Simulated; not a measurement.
# RbBr: ε₂ with and without spin–orbit coupling

RbBr (space group Fm3̄m, No. 225), a = 6.854 Å. Both runs use PBE on 8 × 8 × 8 k-points, from independent transitions between the bands; one adds spin–orbit coupling. The plot shows ε₂.

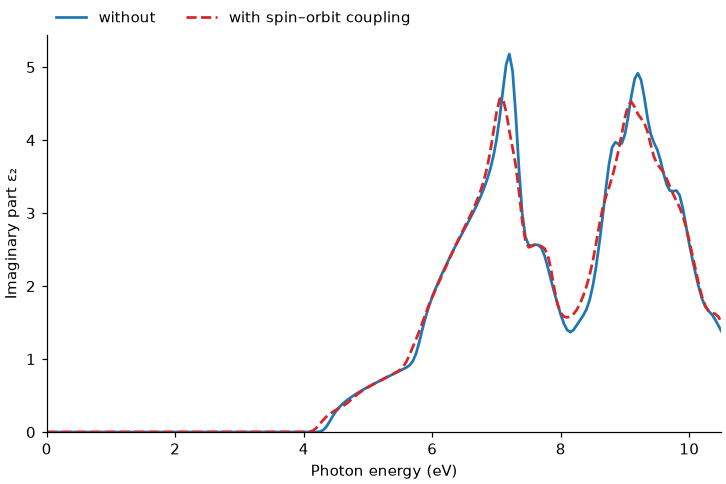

| run | smallest vertical gap (eV) | ε∞ | one peak of ε₂ (eV) |
| --- | --- | --- | --- |
| without | 4.36 | 2.82 | 7.2 |
| with spin–orbit coupling | 4.20 | 2.82 | 7.1 |

The coupling changes the smallest vertical gap by −0.16 eV. In the range drawn the two curves lie at most 20 % of the tallest peak apart. Small bumps can be left over from the k-mesh. The attraction between electron and hole is left out; with a gap this wide it binds excitons that shape the first part of a measured spectrum. Local fields are left out. PBE as a rule gives too small a gap.

Unless a measurement is named, the values are calculated.

Wall times of the underlying runs (SCF and optical response, RbBr, 2 atoms, k-mesh 6×6×6, cutoff 420 eV, dense mesh 8×8×8), all on 2 threads of Arm Neoverse V2, shared host:

| level | wall time |
| --- | --- |
| PBE | 14 s |
| PBE, spin-orbit | 1.7 min |
